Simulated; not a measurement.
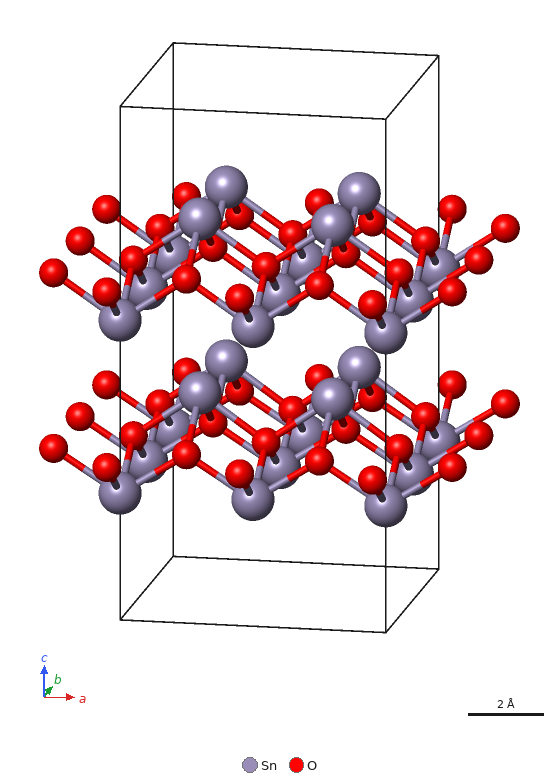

**Figure 1.** The structure (ball-and-stick view of the 2 × 2 repeat of the cell, with the vacuum cut short, seen slightly off an axis; bonded neighbours outside the cell are drawn too). An atom can appear more than once, as a periodic image. Near neighbours in the periodic cell (some may lie outside the picture): Sn has 4 O at 2.16 to 2.23 Å; O has 4 Sn at 2.16 to 2.23 Å.

# Single-point calculation, with input and output: SnO

- system: SnO (slab, 8 atoms in the cell)
- method: DFT PBE+D3(BJ), scalar-relativistic, plane waves, PAW, no spin polarisation

The structure derives from an entry of the Crystallography Open Database. It belongs to a series of runs on one base structure; here: the film alone at its places in the stack. Figures and captions count atoms from 1; the log counts them from 0 in places.

## Input file
```yaml
crystal:
  lattice:
    - [3.6542083367, 0.0, 0.0]
    - [0.0, 3.6542083367, 0.0]
    - [0.0, 0.0, 33.2747509065]
  atoms:
    - { symbol: Sn, position: [0.0, 0.0, 0.5499686558] }
    - { symbol: O, position: [0.5, 0.0, 0.5846215679] }
    - { symbol: O, position: [0.0, 0.5, 0.5846215679] }
    - { symbol: Sn, position: [0.5, 0.5, 0.6230841873] }
    - { symbol: Sn, position: [0.0, 0.0, 0.6943577587] }
    - { symbol: O, position: [0.5, 0.0, 0.7311785237] }
    - { symbol: O, position: [0.0, 0.5, 0.7311785237] }
    - { symbol: Sn, position: [0.5, 0.5, 0.7681896876] }
basis:
  ecutwfc: 420
kpoints:
  mp_grid: { grid: [10, 10, 1] }
hamiltonian:
  xc: pbe
  dispersion: d3bj
scf:
  occupations: { method: gaussian, width: 0.1 }
output:
  forces: true
  stress: true
  eigenvalues: true
  write_density: true
  write_potential: true
  elf: true
  volumetric_format: npy
efield:
  axis: 3
  dipole_correction: true
  ramp_width: 0.04
```

Machine: 4 threads of AMD EPYC (Zen 5), 32 GiB of memory available, shared host.

Launched with:
```bash
dft run input.yaml --threads 4 --pin off --max-ram 10240MiB --backend cpu --events-out ev --progress --plain --runs-dir out
```

## Output
```
Engine: dft, x86_64-unknown-linux-gnu
Pseudopotentials: kind: paw
Pseudopotential: Sn, paw, valence charge 14, recommended cutoff 420 eV (normal), Sn.paw
Pseudopotential: O, paw, valence charge 6, recommended cutoff 420 eV (normal), O.paw
Functional definition: PBE
  parameter kappa = 0.804
  parameter beta = 0.06672455060314922
  exchange = pbe_x(kappa = kappa, mu = beta*pi^2/3)
  correlation = pbe_c(beta = beta)
Crystal: 8 atoms, lattice volume = 444.326 Å³
Basis set: ecut = 420 eV, 8655 PW (Γ), exchange–correlation on 50×50×450 points (8 copies of the dense FFT grid, shifted against one another)
Bands: 48, of which v1, the nominal top of the filled ones, is band 40 counted from 1 (39 counted from 0)
Symmetry: 8 space group operations
Space group: P4mm (ITA 99), of the structure as read, at distance tolerance 7.6e-5 Å
k-points: 21 of 100
Non-local potential: Sn, projectors of the file, l = 0: 2, l = 1: 2, l = 2: 2, l = 3: 2
Non-local potential: O, projectors of the file, l = 0: 2, l = 1: 2, l = 2: 1
PAW form: soft (Blöchl's): semilocal exchange-correlation on the pseudo side does not see the compensation charge
PAW one-centre angular grid: Sn, 590 points (default); XC on 64 Gauss nodes
PAW one-centre angular grid: O, 110 points (default); XC on 64 Gauss nodes
Initial density: superposition of atomic densities (neutral atoms: chi_scale 0, normalization atom), corrected by the library's trained network
Initial wavefunctions: pseudopotential atomic-orbital guess
Functional: x = pbe(κ = 0.804, μ = 0.2195149727645171), c = pbe(β = 0.06672455060314922)
SCF iter   1: F=—  HF=-26367.680785 eV  |F-HF|=—  |Δ(HF+E_count)|=         —  Δρ=1.49e-3  dr2=1.78e-2  ethr=1.77e-3  p=0.045 e·Å  D=1.83e-2 V/Å  ΔV_dip=-0.61 eV  dr2_dipole=2.61e-3  V_vac-E_F(+/−)=4.09/4.70 eV  ⟨swp⟩=9.5  Hψ=5039  notcnv=0
efield: sawtooth ramp at fractional position 0.1391 (placed from the atoms, in the widest stretch of the axis that holds none; the zero of the levels goes with the place), width 0.0400; the density the first Hamiltonian is built on has a dipole p = 0.045 e·Å; the dipole correction subtracts the counter field D = 1.83e-2 V/Å, which shifts the + side's vacuum level by -0.61 eV against the − side's; the planar-averaged density in the ramp window peaks in size at 2.3e-6 e/Å³
preconditioner: auto → Resta (q_TF=auto, 2.050 Å⁻¹)  ε∞=1.8  [insulator: Δε(μ)=0.364 eV  Ē_g=18.000 eV  σ=0.100 eV  W_gap=0.99  n_scr=64 (ndim 8)  ℏωp=15.8 eV  f_vac=0.669  D(μ)=0.03/eV (n_scr^D=0)  ε∞_Penn≈1.8  vacuum switching on, ρ_ref=2.3e-2 e/Å³]
SCF iter   2: F=—  HF=-26367.683953 eV  |F-HF|=—  |Δ(HF+E_count)|=   3.17e-3  Δρ=1.18e-3  dr2=1.54e-2  ethr=2.22e-5  p=0.077 e·Å  D=3.15e-2 V/Å  ΔV_dip=-1.05 eV  dr2_dipole=3.85e-3  V_vac-E_F(+/−)=3.80/4.85 eV  ⟨swp⟩=3.1  Hψ=2103  notcnv=0  defer=47
SCF iter   3: F=—  HF=-26367.682698 eV  |F-HF|=—  |Δ(HF+E_count)|=   1.25e-3  Δρ=6.19e-4  dr2=2.50e-3  ethr=1.92e-5  p=0.054 e·Å  D=2.18e-2 V/Å  ΔV_dip=-0.73 eV  dr2_dipole=2.77e-4  V_vac-E_F(+/−)=3.98/4.70 eV  ⟨swp⟩=2.0  Hψ=1169  notcnv=0  defer=47
SCF iter   4: F=—  HF=-26367.683944 eV  |F-HF|=—  |Δ(HF+E_count)|=   1.25e-3  Δρ=2.41e-4  dr2=3.83e-4  ethr=3.12e-6  p=0.055 e·Å  D=2.26e-2 V/Å  ΔV_dip=-0.75 eV  dr2_dipole=2.20e-5  V_vac-E_F(+/−)=3.98/4.73 eV  ⟨swp⟩=2.0  Hψ=1348  notcnv=0  defer=41
SCF iter   5: F=—  HF=-26367.684192 eV  |F-HF|=—  |Δ(HF+E_count)|=   2.49e-4  Δρ=7.37e-5  dr2=2.98e-5  ethr=4.78e-7  p=0.057 e·Å  D=2.32e-2 V/Å  ΔV_dip=-0.77 eV  dr2_dipole=5.41e-8  V_vac-E_F(+/−)=3.96/4.74 eV  ⟨swp⟩=2.0  Hψ=1308  notcnv=0  defer=41
SCF iter   6: F=—  HF=-26367.683996 eV  |F-HF|=—  |Δ(HF+E_count)|=   1.97e-4  Δρ=3.45e-5  dr2=4.58e-6  ethr=3.72e-8  p=0.057 e·Å  D=2.31e-2 V/Å  ΔV_dip=-0.77 eV  dr2_dipole=1.38e-8  V_vac-E_F(+/−)=3.97/4.74 eV  ⟨swp⟩=2.8  Hψ=1561  notcnv=0  defer=41
SCF iter   7: F=—  HF=-26367.683998 eV  |F-HF|=—  |Δ(HF+E_count)|=   1.93e-6  Δρ=1.45e-5  dr2=1.06e-6  ethr=5.73e-9  p=0.057 e·Å  D=2.31e-2 V/Å  ΔV_dip=-0.77 eV  dr2_dipole=4.29e-9  V_vac-E_F(+/−)=3.97/4.74 eV  ⟨swp⟩=2.2  Hψ=1383  notcnv=0  defer=42
iter 8 met the thresholds in force, and the SCF goes on: an eigenvalue changes by 23.69 meV, over its tolerance of 10.00 meV (output.eigenvalues, Limitations)
SCF iter   8: F=-26367.683999 eV  HF=-26367.683998 eV  |F-HF|=4.72e-7  |Δ(HF+E_count)|=   8.42e-7  Δρ=4.89e-6  dr2=8.64e-8  ethr=1.25e-10  p=0.057 e·Å  D=2.31e-2 V/Å  ΔV_dip=-0.77 eV  dr2_dipole=4.81e-12  V_vac-E_F(+/−)=3.97/4.74 eV  ⟨swp⟩=24.3  Hψ=10396  notcnv=0
SCF iter   9: F=-26367.683999 eV  HF=-26367.683999 eV  |F-HF|=3.30e-8  |Δ(HF+E_count)|=   4.73e-7  Δρ=1.34e-6  dr2=7.28e-9  ethr=1.08e-10  p=0.057 e·Å  D=2.31e-2 V/Å  ΔV_dip=-0.77 eV  dr2_dipole=7.27e-11  V_vac-E_F(+/−)=3.97/4.74 eV  ⟨swp⟩=14.0  Hψ=8130  notcnv=0
SCF 1 converged in 9 iterations: F = -26367.683999 eV  dr2 = 7.28e-9
  greatest PAW one-centre occupation: 0.994 electrons in one spin orbital (limit 2), on the Sn atom at site 0 (counted from 0), in its partial waves of l = 2
WARN: The output density's exchange-correlation potential varies sharply where the density is thin. Do not read a vacuum level from v_tot or v_xc, or from such a field of the output density. On a cell that repeats whose density bears no net charge and no dipole along the vacuum's axis use v_es (v_loc + v_h of the components); under efield.dipole_correction with no amplitude use v_es + v_field, which holds any external_charges[].barrier, or the levels of the report's work_function block, which leave it out; under a non-zero efield.amplitude the vacuum is tilted and has no level; on a cell that repeats and bears such a dipole with no correction it is tilted too, and efield.dipole_correction with no amplitude gives each side of its ramp a level where efield: is served; in a cell that repeats whose density bears a net charge (total_charge, or a fill off its count) it is curved and has none; of a slab under crystal.periodic whose density bears no net charge use v_es, which has a level on each side, short of where the two are joined; of another it falls or rises all the way out and has none; of a slab beside external_charges read slab_vacuum_level instead, which it has where they leave it neutral. The grid or the basis barely resolves most such structure, and the values can differ between equally converged runs; as a rule a tighter scf.convergence.dr2_threshold does not remove it. Where the density itself ripples (under the LDA too) a higher basis.ecutwfc lessens it. The files hold the spikes' plane waves up to the density's cutoff. Files: v_tot_of_output_density and the like, and their columns of v_z.tsv (output.write_potential); v_xc_of_output_density and the like, and their columns of v_comp_z.tsv (output.write_potential_components). Measured: with its Gaussian average of σ = 0.25 Å subtracted twice, the exchange-correlation potential is over 0.1 eV at 4 of the grid points where the equally averaged density (valence and model cores) is under 1e-3 e/Å³, and 0.116 eV at the most among them, at an averaged density of 1.9e-8 e/Å³. See output.write_potential in the manual, Limitations
SCF converged after 9 iterations
an eigenvalue changed by more than its tolerance at an iteration that met the thresholds in force, so the SCF went on 1 time: the last check found none over its tolerance
Free energy (F): -26367.683999 eV
Harris-Foulkes:  -26367.683999 eV  (|F-HF|=3.30e-8)
Internal energy: -26367.683826 eV  (E = F + TS)
E sigma→0 (E₀):  -26367.683912 eV
Entropy (-TS):   -0.000173 eV (-0.022 meV/atom)
Fermi energy:    0.173646 eV
Dipole field:    D = 0.023136 V/Å  (p = 0.056811 e·Å, saw-weighted, corrected)
Work function:   Φ+ = 3.9722 eV   Φ− = 4.7420 eV
Levels:          The Fermi level and band energies are counted from a zero that moves with the ramp; work functions are not
--- Per-component energies (eV) ---
  E_band       = -1151.987962
  E_kinetic    = 1455.425422
  E_local      = -130882.162439  (includes V_loc(G=0)·N_el)
  E_nonlocal   = 65.222677
  E_hartree    = 65270.033804
  E_xc         = -1827.174832
  E_vxc        = -763.084179  (∫ρ·V_xc dr)
  E_paw        = -17180.435730  (= ΣΔE_a)
  E_vpaw       = -1567.497009  (= ΣTr[D̂ρ^β])
  E_aug_tail   = 0.009679  (compensation charges beyond the density's cutoff)
  E_efield     = 0.000657  (sawtooth field / dipole correction)
  E_vefield    = 0.030822  (∫n·V_field dr)
  E_ewald      = 56732.988871
  E_disp       = -1.591935  (pairwise vdW)
  E_smearing   = -0.000173  (= −TS)
  E_closure    = 0.000000  (closes the sum)
  Σ components = -26367.683999   (vs F -26367.683999, Δ=0.00e0)
--- Forces (eV/Å), atoms counted from 1 ---
  atom   1  Sn    -0.00000000    -0.00000000    -1.26430348
  atom   2  O      0.00000000     0.00000000     0.99911207
  atom   3  O      0.00000000     0.00000000     0.99911207
  atom   4  Sn    -0.00000000    -0.00000000    -0.87733802
  atom   5  Sn     0.00000000     0.00000000     0.15248125
  atom   6  O     -0.00000000    -0.00000000     0.03459871
  atom   7  O      0.00000000     0.00000000     0.03459871
  atom   8  Sn    -0.00000000     0.00000000    -0.07827631
  max |Σ_I F_I| component: 1.50e-5 eV/Å
--- Stress (GPa, compression-positive) ---
        2.855417       0.000000       0.000000
        0.000000       2.855417       0.000000
        0.000000       0.000000       0.269589
  P = ⅓ Tr σ = 1.9935 GPa (19.935 kbar)
--- Band table (eV; the first three rows and the last of 21) ---
  k-point 0: bands = ["-21.9967", "-21.7688", "-21.5953", "-21.5177", "-21.5177", "-21.4973", "-21.4628", "-21.4596", "-21.4193", "-21.4193", "-21.4187", "-21.3986", "-21.3856", "-21.3856", "-21.3666", "-21.1700", "-20.8209", "-20.8192", "-20.8192", "-20.8027", "-20.4906", "-20.2152", "-17.4166", "-17.0882", "-9.4314", "-8.3098", "-6.1348", "-6.1348", "-6.0679", "-5.8707", "-5.8707", "-3.9518", "-3.5285", "-3.2220", "-2.7529", "-2.7529", "-2.4941", "-2.4941", "-1.8467", "-0.0190", "2.3800", "2.8703", "2.8898", "3.3979", "3.3979", "4.0483", "4.5116", "4.7958"]
  k-point 1: bands = ["-21.9926", "-21.7641", "-21.5917", "-21.5264", "-21.5181", "-21.5008", "-21.4691", "-21.4600", "-21.4575", "-21.4246", "-21.4197", "-21.4143", "-21.3923", "-21.3861", "-21.3639", "-21.1587", "-20.8929", "-20.8231", "-20.8188", "-20.7795", "-20.3687", "-20.0830", "-17.4708", "-17.1434", "-9.3553", "-8.2798", "-6.2046", "-6.0818", "-6.0647", "-5.8012", "-5.7990", "-4.1988", "-3.6548", "-3.3635", "-2.8547", "-2.8455", "-2.5955", "-2.5421", "-1.7378", "-0.0156", "2.4298", "2.8134", "3.1302", "3.2180", "3.5105", "4.1872", "4.6343", "4.7054"]
  k-point 2: bands = ["-21.9820", "-21.7520", "-21.6355", "-21.5509", "-21.5201", "-21.5162", "-21.5091", "-21.4824", "-21.4598", "-21.4444", "-21.4321", "-21.4092", "-21.3878", "-21.3859", "-21.3591", "-21.1332", "-20.9805", "-20.8287", "-20.8180", "-20.7662", "-20.0677", "-19.7716", "-17.6359", "-17.3110", "-9.1294", "-8.1843", "-6.3168", "-6.0802", "-5.8587", "-5.6952", "-5.5970", "-4.8825", "-3.9615", "-3.6792", "-3.1423", "-3.1387", "-2.8819", "-2.4364", "-1.5512", "-0.2801", "2.0226", "3.0295", "3.6710", "3.7401", "3.8336", "3.8435", "4.5823", "4.6041"]
  k-point 20: bands = ["-21.9787", "-21.9787", "-21.7369", "-21.7369", "-21.5476", "-21.5240", "-21.4859", "-21.4798", "-21.4600", "-21.4126", "-21.4126", "-21.4091", "-21.3896", "-21.3521", "-21.3277", "-20.9940", "-20.9940", "-20.8759", "-20.8357", "-20.7247", "-18.3881", "-18.3881", "-18.0774", "-18.0774", "-9.0546", "-9.0100", "-8.8810", "-8.6570", "-5.6753", "-5.6753", "-5.2527", "-5.2527", "-2.5657", "-2.4886", "-2.0932", "-2.0770", "-1.8790", "-1.8558", "-1.7588", "-1.0780", "0.3362", "0.3362", "2.6170", "2.6170", "3.8180", "3.8180", "4.6798", "4.7720"]
```

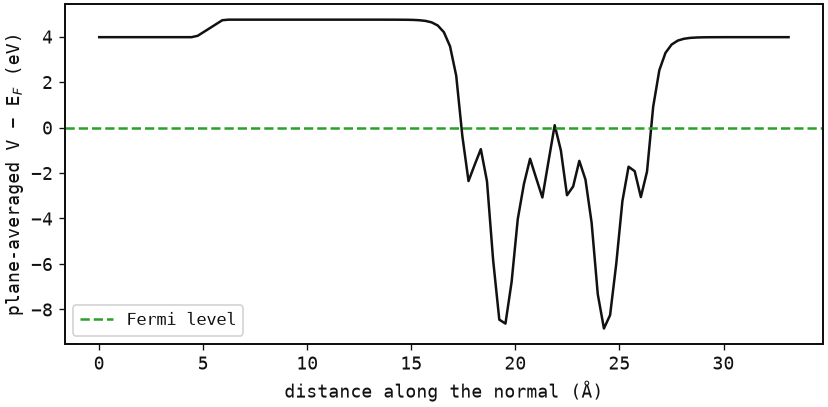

**Figure 2.** Plane average of the electrostatic potential energy of an electron across the cell, from the Fermi level. The vacuum level lies 3.97 eV above the Fermi level on the upper side and 4.74 eV on the lower.

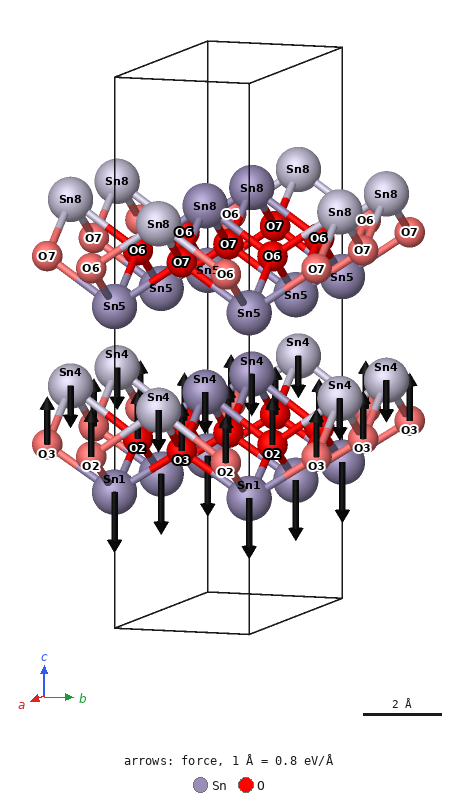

**Figure 3.** Forces on the atoms as black arrows (ball-and-stick view of the 2 × 1 repeat of the cell, with the vacuum cut short, seen slightly off an axis; neighbours outside the cell are drawn fainter; atoms are numbered from 1 in the order of the input); the smallest are left out. The largest act on Sn1 (1.26 eV/Å); O2, O3 (1.00 eV/Å); Sn4 (0.88 eV/Å). The geometry is not a stationary point of this energy.

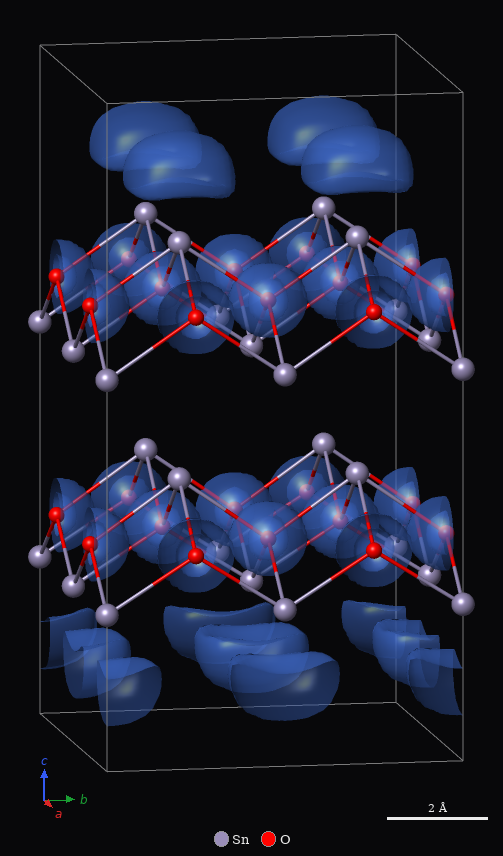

**Figure 4.** Isosurface of the ELF at 0.75 (blue), seen slightly off an axis. Core shells and regions of very low density are left out. Sticks mark near contacts. Values along the shortest contacts: Sn–O (2.16 Å): the ELF is about 0.20 at the midpoint. Sn–O (2.20 Å): the ELF is about 0.20 at the midpoint. Core electrons are frozen (PAW), so the fields are smoothed inside the atomic spheres.

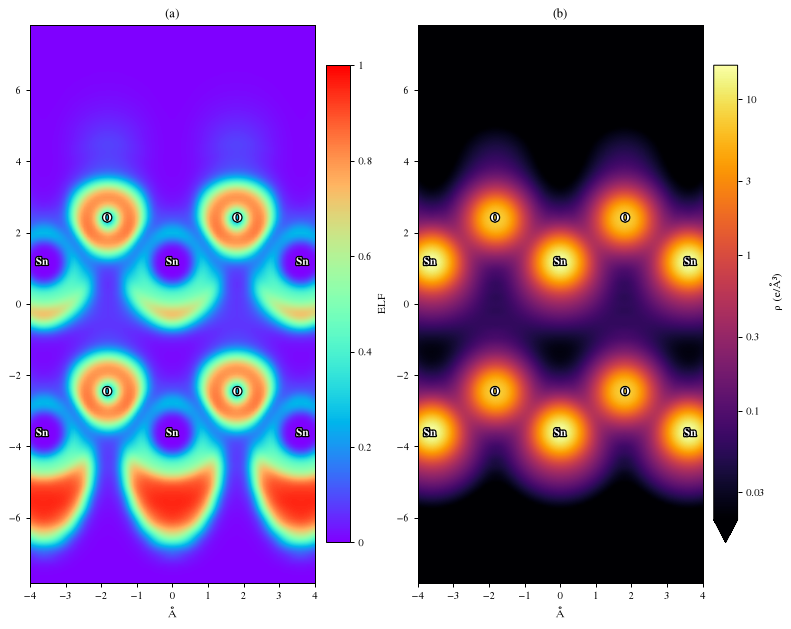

**Figure 5.** (a) ELF; (b) valence pseudo-density on the (100) plane of the calculation cell, a cut from vacuum to vacuum. The section cuts through Sn and O sites. Sn–O (2.16 Å): ρ at the midpoint is about 0.53 e/Å³; the ELF is about 0.20 at the midpoint. Sn–O (2.20 Å): the density is about 0.49 e/Å³ at the midpoint; the ELF is about 0.20 at the midpoint. The density dies away to nearly zero in the vacuum.

## Key numbers

- outcome: converged
- electrons treated: 80
- free energy: −26367.6840 eV
- work function, top face: 3.97 eV
- work function, bottom face: 4.74 eV
- Fermi energy: 0.174 eV
- gap on the k-point mesh: 0.35 eV
- work function (upper face): 3.97 eV
- largest force (length of the vector): 1.264 eV/Å
- wall time: 5.9 s (CPU time 23 s)
- peak memory: 1 GiB

## Remarks

Warnings of the run: the exchange-correlation potential is rough where the density is thin.
